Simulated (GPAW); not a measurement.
# How the form of the self-energy moves the gap of InP (F-43m)

Aim: compare treatments of exchange, screening and correlation for the gap of InP (F-43m).

Program: GPAW 26.7.0. Level of theory: PBE and many-body steps on it, plane waves. Results are calculated unless marked as measured.

The database entry behind the starting cell differs from later determinations by our own check (0.1 to 0.3 % short, probably kX units), so it need not match the best structure at ambient conditions.

## 1. Starting point

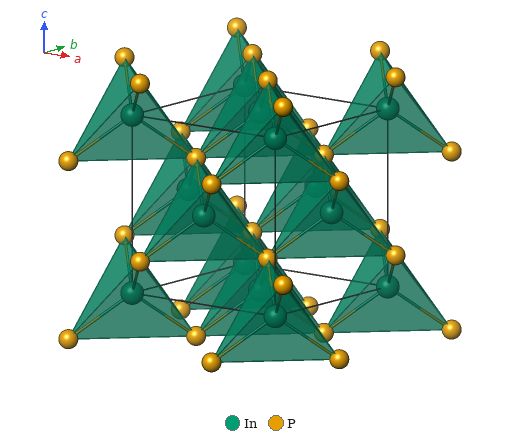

Start, viewed from a free direction; indium teal, phosphorus orange. This picture shows the conventional cell, with its axes. Some periodic images of atoms are drawn too.

Coordinates:

```xyz
2
Lattice="0.0000 2.9305 2.9305 2.9305 0.0000 2.9305 2.9305 2.9305 0.0000" Properties=species:S:1:pos:R:3 pbc="T T T"
In    0.0000    0.0000    0.0000
P     1.4652    1.4652    1.4652
```

The cell and positions come from the Crystallography Open Database and are kept as given unless a step says otherwise.

## 2. Empty states on the mesh, 6×6×6 mesh, 219 bands

This step: GPAW 26.7.0; DFT, PBE, plane waves, PAW.

The sums over transitions need many empty states on a uniform mesh; this step solves for them.

Contents of run.py:

```python
import json
import numpy as np
from gpaw.mpi import world
from gpaw import GPAW

calc = GPAW('gs.gpw').fixed_density(kpts={'size': (6, 6, 6), 'gamma': True},
    parallel={'domain': 1, 'band': 1},
    txt='nscf.txt')
calc.diagonalize_full_hamiltonian(nbands=219)
calc.write('full.gpw', mode='all')
res = {}
kpts = calc.get_ibz_k_points()
res['kpts'] = kpts
res['eigenvalues'] = [calc.get_eigenvalues(kpt=k) for k in range(len(kpts))]
res['n_electrons'] = calc.get_number_of_electrons()

if world.rank == 0:
    with open('result.json', 'w') as f:
        json.dump(res, f, default=lambda x: x.tolist())
```

On the command line:

```
mpirun -n 4 gpaw python run.py
```

Numbers of over 12 decimals in the logs are rounded to 6 here.

The log of the run:

```text
Diagonalizing LCAO Hamiltonian
Converting LCAO to pw mode
convergence criteria:
- Maximum integral of absolute [eigenst]ate change: 4e-08 eV^2 / valence electron
maximum number of iterations: 100

SCF iterations
|iter     |     time |      energy | eigst |  dens |
|iter:   1|  |             | +0.99 |       |
|iter:   2|  |             | -0.59 |       |
|iter:   3|  |             | -1.83 |       |
[...]
|iter:   7|  |             | -5.84 |       |
|iter:   8|  |             | -6.86 |       |
|iter:   9|  |             | -7.62c|       |
SCF steps: 9
  __  _  _
 | _ |_)|_||  |
 |__||  | ||/\| - 26.7.0

Input parameters:
  mode=PW(ecut=450.000000),
  convergence={'density': 1e-06, 'bands': -3},
  gpts=array([21, 21, 21]),
  kpts=MonkhorstPack(size=(6, 6, 6), gamma=True),
  maxiter=100,
  nbands=16,
  occupations=Occupations(name='fermi-dirac', width=0.001, fixmagmom=False),
  parallel={'domain': 1, 'band': 1},
  xc=XC(name='PBE')
Matrix size: 1092x1092
# Writing to full.gpw (mode='all')
  [... matrices ...]

timing:  # [seconds]
  Total: 7.220  # ━━━━━━━━━━━━━━━━━━━━━━━━━━━━━━━━━━━━━━━━━━━━━━━━━━━━━━━━━━━
```

Run time: 11 s. Hardware: 4 MPI ranks of Arm Neoverse V1, shared host; peak memory 1.2 GiB; 44 s of CPU time.

This step gave:

```yaml
gap: 0.7081 eV
k_of_the_valence_top: 0, 0, 0
k_of_the_conduction_bottom: 0, 0, 0
least_direct_gap: 0.7081 eV
k_points_computed: 16
lowest_point_of_the_top_converged_band_above_the_valence_top: 139.6130 eV
```

On this mesh the gap is 0.708 eV.

## 3. G0W0, Godby-Needs plasmon pole

G0W0 replaces the xc potential by the self-energy, built once from these orbitals. Only a window of levels is corrected, while the sums run over the empty bands that the input names.

This step: G0W0 with a vertex from the rALDA kernel on PBE, plane waves, PAW.

Contents of run.py:

```python
import json
import numpy as np
from gpaw.mpi import world
from gpaw.response.g0w0 import G0W0

gw = G0W0('full.gpw',
    filename='gw',
    kpts=[0],
    bands=(7, 11),
    ecut=150,
    nbands=209,
    integrate_gamma='WS',
    ppa=True,
    xc='rALDA',
    fxc_mode=None,
    fxc_modes=['GWP', 'GWS', 'GWG'],
    do_GW_too=True)
gw.calculate()
res = {mode: {k: v for k, v in r.items() if k != 'sigma_eskwn'}
       for mode, r in gw.all_results.items()}

if world.rank == 0:
    with open('result.json', 'w') as f:
        json.dump(res, f, default=lambda x: x.tolist())
```

On the command line:

```
mpirun -n 4 gpaw python run.py
```

The log of the run:

```text
Using integrator: PointIntegrator
FrequencyGridDescriptor(from 0.000+0.000j to 0.000+27.211j eV, 2 points)
Nonperiodic BCs:  [False False False]
Using integrator: PointIntegrator
FrequencyGridDescriptor(from 0.000+0.000j to 0.000+27.211j eV, 2 points)
Nonperiodic BCs:  [False False False]
  ___  _ _ _
 |   || | | |
 | | || | | |
 |__ ||_____|
 |___|

BZ k-points: Symmetries present (total): 24

  [... matrices ...]
216 k-points: 6 x 6 x 6 Monkhorst-Pack grid + [1/12,1/12,1/12]
16 k-points in the irreducible part of the Brillouin zone
       k-points in crystal coordinates                weights
   0:     0.00000000    0.00000000    0.00000000          1/216
   1:     0.16666667    0.16666667    0.00000000          6/216
   2:     0.16666667    0.16666667    0.16666667          8/216
   3:     0.33333333    0.16666667    0.16666667         12/216
   4:     0.33333333    0.33333333   -0.33333333         12/216
   5:     0.33333333    0.33333333    0.00000000          6/216
   6:     0.33333333    0.33333333    0.16666667         24/216
   7:     0.33333333    0.33333333    0.33333333          8/216
   8:     0.50000000    0.33333333   -0.33333333         24/216
   9:     0.50000000    0.33333333   -0.16666667         12/216
          ...
  15:     0.50000000    0.50000000    0.50000000          4/216

Distributing spins, k-points and bands (1 x 1 x 4) over 4 processes
Number of blocks: 1

Quasi particle states:
k-points (IBZ indices): [0]
Band range: (7, 11)
  [... matrices ...]
Computational parameters:
Plane wave cut-off: 150 eV
Number of bands: 209
Coulomb cutoff: None
Broadening: 0.1 eV

fxc modes: GW, GWG, GWP, GWS
Kernel: rALDA
Using Godby-Needs plasmon-pole approximation:
  Fitting energy: i*E0, E0 = 1.000 Hartree
Summing all q:

Calculating screened Coulomb potential
No Coulomb truncation
FrequencyGridDescriptor(from 0.000+0.000j to 0.000+27.211j eV, 2 points)
Removing empty qpoint cache files...

Calculating chi0 body with:
    Ground state adapter containing:
    Number of spins: 1
    Number of kpoints: 216
    Number of irreducible kpoints: 16
    Number of completely occupied states: 9
    Number of partially occupied states: 9
    Occupied states memory: 1.271805 M / cpu

    Linear response parametrization:
    q_c: [1.3877787807814457e-17, 1.3877787807814457e-17, 1.3877787807814457e-17]
    Number of frequency points: 2
    Planewave cutoff: 150.0
    Number of bands: 209
    Number of planewaves: 181
    Broadening (eta): 1e-06
    comm.size: 4
    kncomm.size: 4
    blockcomm.size: 1

    Memory estimate of potentially large arrays:
        chi0_wGG: 0.999786 M / cpu
Integrating chi0 body.

Symmetries of q_c:
    Direct symmetries (Uq -> q): 24
    Indirect symmetries (TUq -> q): 24
In total 48 allowed symmetries.

  [... matrices ...]
16 groups of equivalent kpoints. 92.592593% reduction.

Integral kind: response function
Integrating chi0 head and wings.

Symmetries of q_c:
    Direct symmetries (Uq -> q): 24
    Indirect symmetries (TUq -> q): 24
In total 48 allowed symmetries.

  [... matrices ...]
16 groups of equivalent kpoints. 92.592593% reduction.

Integral kind: response function wings
Calculating rALDA kernel at 150.0 eV cutoff
q point 0 complete
q point 1 complete
q point 2 complete
q point 3 complete
q point 4 complete
q point 5 complete
q point 6 complete
q point 7 complete
q point 8 complete
q point 9 complete
q point 10 complete
[... the further q-points ...]

Results:
f:      Occupation numbers
eps:     KS-eigenvalues [eV]
vxc:     KS vxc [eV]
exx:     Exact exchange [eV]
sigma:   Self-energies [eV]
dsigma:  Self-energy derivatives
Z:       Renormalization factors
qp:      QP-energies [eV]

k-point 0 (0): (0.000, 0.000, 0.000)                GWP
band       f     eps     vxc     exx   sigma  dsigma       Z      qp
                                                                  GWP
   7   1.000   4.919 -15.136 -16.678   0.787  -0.304   0.767   4.340
   8   1.000   4.919 -15.136 -16.678   0.787  -0.304   0.767   4.340
   9   0.000   5.627 -14.063 -10.390  -3.661  -0.277   0.783   5.636
  10   0.000   8.984 -11.569  -7.135  -4.408  -0.273   0.785   9.004
                                                                  GWS
   7   1.000   4.919 -15.136 -16.678   1.400  -0.257   0.795   4.806
   8   1.000   4.919 -15.136 -16.678   1.400  -0.257   0.795   4.806
[...]
GWG
[...]
GW
[...]
8   1.000   4.919 -15.136 -16.678   0.872  -0.285   0.778   4.398
   9   0.000   5.627 -14.063 -10.390  -3.519  -0.261   0.793   5.748
  10   0.000   8.984 -11.569  -7.135  -4.228  -0.259   0.794   9.147
```

Run time: 9.5 min. Hardware: 4 MPI ranks; peak memory 3.4 GiB.

Numbers from this step:

| Quantity | Value |
| --- | --- |
| gap with the vertex in the polarisability | 1.296 eV |
| gap with the vertex in the self-energy | 1.399 eV |
| gap with the vertex in both | 1.342 eV |
| G0W0 gap on the points computed | 1.351 eV |
| least direct G0W0 gap on the computed points | 1.351 eV |
| Z at the valence top | 0.7780 |
| Z at the conduction bottom | 0.7933 |
| starting gap on the mesh | 0.7081 eV |
| k of the valence top | 0, 0, 0 |
| k of the conduction bottom | 0, 0, 0 |

The gap on the mesh goes from 0.71 eV to 1.35 eV, a correction of +0.64 eV.

## 4. G0W0 with rALDA vertex

run.py, as its differences from that of step 3:

```diff
@@ -9,4 +9,4 @@
     bands=(7, 11),
-    ecut=150,
-    nbands=209,
+    ecut=90,
+    nbands=97,
     integrate_gamma='WS',
@@ -14,5 +14,3 @@
     xc='rALDA',
-    fxc_mode=None,
-    fxc_modes=['GWP', 'GWS', 'GWG'],
-    do_GW_too=True)
+    fxc_mode='GWG')
 gw.calculate()
```

On the command line:

```
mpirun -n 4 gpaw python run.py
```

The log of the run:

```text
Using integrator: PointIntegrator
FrequencyGridDescriptor(from 0.000+0.000j to 0.000+27.211j eV, 2 points)
Nonperiodic BCs:  [False False False]
Using integrator: PointIntegrator
FrequencyGridDescriptor(from 0.000+0.000j to 0.000+27.211j eV, 2 points)
Nonperiodic BCs:  [False False False]
  ___  _ _ _
 |   || | | |
 | | || | | |
 |__ ||_____|
 |___|

BZ k-points: Symmetries present (total): 24

  [... matrices ...]
216 k-points: 6 x 6 x 6 Monkhorst-Pack grid + [1/12,1/12,1/12]
16 k-points in the irreducible part of the Brillouin zone
       k-points in crystal coordinates                weights
   0:     0.00000000    0.00000000    0.00000000          1/216
   1:     0.16666667    0.16666667    0.00000000          6/216
   2:     0.16666667    0.16666667    0.16666667          8/216
[...]
9:     0.50000000    0.33333333   -0.16666667         12/216
          ...
  15:     0.50000000    0.50000000    0.50000000          4/216

Distributing spins, k-points and bands (1 x 1 x 4) over 4 processes
Number of blocks: 1

Quasi particle states:
k-points (IBZ indices): [0]
Band range: (7, 11)
  [... matrices ...]
Computational parameters:
Plane wave cut-off: 90 eV
Number of bands: 97
Coulomb cutoff: None
Broadening: 0.1 eV

fxc modes: GWG
Kernel: rALDA
Using Godby-Needs plasmon-pole approximation:
  Fitting energy: i*E0, E0 = 1.000 Hartree
Summing all q:

Calculating screened Coulomb potential
No Coulomb truncation
FrequencyGridDescriptor(from 0.000+0.000j to 0.000+27.211j eV, 2 points)
Removing empty qpoint cache files...

Calculating chi0 body with:
    Ground state adapter containing:
    Number of spins: 1
    Number of kpoints: 216
    Number of irreducible kpoints: 16
    Number of completely occupied states: 9
    Number of partially occupied states: 9
    Occupied states memory: 1.271805 M / cpu

    Linear response parametrization:
    q_c: [1.3877787807814457e-17, 1.3877787807814457e-17, 1.3877787807814457e-17]
    Number of frequency points: 2
    Planewave cutoff: 90.0
    Number of bands: 97
    Number of planewaves: 113
    Broadening (eta): 1e-06
    comm.size: 4
    kncomm.size: 4
    blockcomm.size: 1

    Memory estimate of potentially large arrays:
        chi0_wGG: 0.389679 M / cpu
Integrating chi0 body.

Symmetries of q_c:
    Direct symmetries (Uq -> q): 24
    Indirect symmetries (TUq -> q): 24
In total 48 allowed symmetries.

  [... matrices ...]
16 groups of equivalent kpoints. 92.592593% reduction.

Integral kind: response function
Integrating chi0 head and wings.

Symmetries of q_c:
    Direct symmetries (Uq -> q): 24
    Indirect symmetries (TUq -> q): 24
In total 48 allowed symmetries.

  [... matrices ...]
16 groups of equivalent kpoints. 92.592593% reduction.

Integral kind: response function wings
Calculating rALDA kernel at 90.0 eV cutoff
q point 0 complete
q point 1 complete
q point 2 complete
[...]
q point 9 complete
q point 10 complete
[... the further q-points ...]

Results:
f:      Occupation numbers
eps:     KS-eigenvalues [eV]
vxc:     KS vxc [eV]
exx:     Exact exchange [eV]
sigma:   Self-energies [eV]
dsigma:  Self-energy derivatives
Z:       Renormalization factors
qp:      QP-energies [eV]

k-point 0 (0): (0.000, 0.000, 0.000)                GWG
band       f     eps     vxc     exx   sigma  dsigma       Z      qp
                                                                  GWG
   7   1.000   4.919 -15.136 -16.678   1.453  -0.271   0.787   4.848
   8   1.000   4.919 -15.136 -16.678   1.453  -0.271   0.787   4.848
   9   0.000   5.627 -14.063 -10.390  -2.929  -0.245   0.803   6.224
  10   0.000   8.984 -11.569  -7.135  -3.620  -0.244   0.804   9.638
```

Wall time 2.2 min (4 MPI ranks); peak memory 1.9 GiB.

This step gave:

```yaml
quasiparticle_gap_on_the_points_computed: 1.376 eV
least_direct_quasiparticle_gap_on_the_computed_points: 1.376 eV
z_at_the_valence_top: 0.7866
z_at_the_conduction_bottom: 0.8030
starting_gap_on_the_mesh: 0.7081 eV
k_of_the_valence_top: 0, 0, 0
k_of_the_conduction_bottom: 0, 0, 0
```

Against G0W0 in GPAW (6×6×6 mesh, 209 bands, screening to 150 eV, Godby-Needs plasmon pole), the gap moves by +0.025 eV.

## 5. The runs together

Times are wall times on 4 MPI ranks of Arm Neoverse V1, shared host, good to a factor of about two.

| run | mesh | bands | screening cutoff (eV) | DFT gap (eV) | gap on the mesh (eV) | direct (eV) | time |
| --- | --- | --- | --- | --- | --- | --- | --- |
| G0W0, Godby-Needs plasmon pole | 6×6×6 | 209 | 150 | 0.708 | 1.351 | 1.351 | 9.5 min |
| G0W0 with rALDA vertex | 6×6×6 | 97 | 90 | 0.708 | 1.376 | 1.376 | 2.2 min |

## 6. Summary of results

```yaml
g0w0_godby_needs_plasmon_pole: 1.351 eV
g0w0_with_ralda_vertex: 1.376 eV
known_limits: not at the basis limit; no spin-orbit coupling
```

G0W0 with rALDA vertex: +0.025 eV against G0W0, Godby-Needs plasmon pole, at other bands or cutoff, so not like for like. With the rALDA kernel as a vertex the gap is 1.30 eV (in the polarisability), 1.40 eV (in the self-energy) and 1.34 eV (in both), against 1.35 eV without. Bands and cutoff are finite, so the gap is not at the basis limit. The miss can reach some tenths of an eV and take either sign; the mesh is an error of its own. These stock PAW sets were not made for GW. In the G0W0 runs levels were corrected at 1 k point alone, so a gap called «on the mesh» is the least over those, and an edge elsewhere would be missed. The many-body steps are scalar-relativistic: spin-orbit coupling is not in them.

[Paths, hosts, dates, memory and timing lines, banners, echoed tables and standing remarks are left out of the program output.]

[Logs are printed without paths, hosts, clocks, repeated set-up lines and the standing remarks that a program may print on its own settings, such as how far it seeks lower states.]

[Runs of the session that timed out or met a known fault of the program may be left out.]

[Hosts, paths, dates, database ids (printed as entryN), source tags and the programs' standing remarks are cut or masked in the printed files.]
